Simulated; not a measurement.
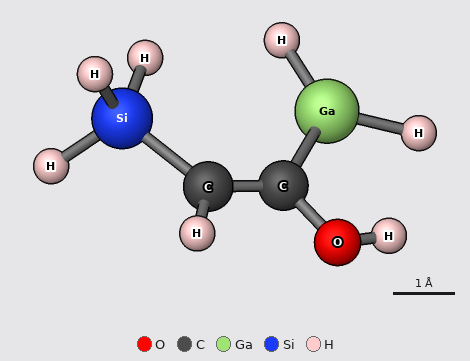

Figure 1. The structure as given in the input (ball-and-stick view, seen at a tilt). Sticks mark near contacts.

Run report: C2H7GaOSi (charge +3), single-point calculation

The run: single-point calculation of C2H7GaOSi, charge +3, multiplicity 2. Method and program: UKS SPW92/def2-SVPD.

Some settings of this run were made unusual or wrong on purpose. The geometry comes from this level: PBE0-D4/def2-TZVP.

### The program's output
```
Functional definition: SPW92
  name "SPW92"
  cite "Dirac, Proc. Camb. Phil. Soc. 26, 376 (1930) doi:10.1017/S0305004100016108"
  cite "Slater, Phys. Rev. 81, 385 (1951) doi:10.1103/PhysRev.81.385"
  cite "Perdew & Wang, Phys. Rev. B 45, 13244 (1992) doi:10.1103/PhysRevB.45.13244"
  exchange = slater_x
  correlation = pw_c
775 factors; integrals over basis functions are off by at most 1.4e-1 eV
mean field evaluation 1: about -64158.8313 eV, gradient 1.4e2 eV
mean field evaluation 2: about -64158.8318 eV, gradient 1.4e2 eV
mean field evaluation 4: about -64131.7355 eV, gradient 1.3e2 eV
mean field evaluation 8: about -64263.7892 eV, gradient 3.3e1 eV
mean field evaluation 16: about -64284.1791 eV, gradient 1.7e-1 eV
mean field evaluation 32: about -64284.1788 eV, gradient 6.3e-4 eV
mean field evaluation 64: about -64282.9293 eV, gradient 8.8e0 eV
mean field evaluation 96: about -64284.1513 eV, gradient 1.0e0 eV
mean field evaluation 128: about -64281.3429 eV, gradient 3.8e0 eV
mean field evaluation 160: about -64237.1444 eV, gradient 1.0e2 eV
mean field evaluation 192: about -64263.6699 eV, gradient 3.6e1 eV
mean field evaluation 224: about -64284.0816 eV, gradient 1.2e0 eV
mean field evaluation 256: about -64283.8087 eV, gradient 2.4e0 eV
mean field -64284.17880159 eV, -2362.3999975772 hartree, gradient 4.6e-8 eV, S^2 0.782055; 14 other end points of the search recorded, 0 dependent functions left out
reference -64284.17880935 eV, -2362.3999978623 hartree; 35, 34 occupied and 146, 147 virtual orbitals, 775 factors
Total energy: -64284.17880935 eV, -2362.3999978623 hartree
```

The run was set up as follows.

### The input
```yaml
crystal:
  periodic: [false, false, false]
  atoms:
    - {symbol: O, position_ang: [-0.748062, 1.332441, 1.778013]}
    - {symbol: C, position_ang: [-0.227735, 0.550001, 0.783736]}
    - {symbol: Ga, position_ang: [1.658293, 0.025086, 1.050809]}
    - {symbol: C, position_ang: [-1.038055, 0.233480, -0.240111]}
    - {symbol: Si, position_ang: [-0.640363, -0.794127, -1.720662]}
    - {symbol: H, position_ang: [-0.078637, 1.490866, 2.450605]}
    - {symbol: H, position_ang: [2.204481, 0.634064, 2.404178]}
    - {symbol: H, position_ang: [2.541351, -0.851222, 0.118247]}
    - {symbol: H, position_ang: [-2.052852, 0.636178, -0.181646]}
    - {symbol: H, position_ang: [0.763590, -1.277036, -1.673975]}
    - {symbol: H, position_ang: [-1.548187, -1.971994, -1.798779]}
    - {symbol: H, position_ang: [-0.833824, -0.007747, -2.970414]}
basis:
  gaussian: {orbitals: def2-SVPD, fitting: {mean_field: cc-pVTZ-jkfit}}
total_charge: 3
magnetization: {spin_polarized: true, initial_magnetization: 1}
hamiltonian: {xc: {name: SPW92}}
accuracy: high
scf: {lower_state_search: full}
```

Launched with:
```bash
dft run in.yaml --threads 4 --pin off --events-out ev --progress --plain --max-ram 10444MiB
```

### What the run reported

```json
{"quantity": "outcome", "value": "converged"}
{"quantity": "total energy", "value": "−64284.1788 eV"}
{"quantity": "⟨S²⟩", "value": "0.782"}
{"quantity": "SCF solution under orbital rotations", "value": "stable"}
{"quantity": "hardware", "value": "4 threads of INTEL XEON PLATINUM @ 2.10GHz, 23 GiB of memory available, shared host"}
{"quantity": "wall time", "value": "16 s (CPU time 54 s)"}
{"quantity": "peak memory", "value": "0.52 GiB"}
```

### What went wrong

This input holds a deliberate fault: charge. The run converged all the same; its numbers are those of the faulty input and shouldn't be used.

Hardware used: 4 threads of Intel Xeon Platinum 8581C. The machine was shared, and the program was a development build.
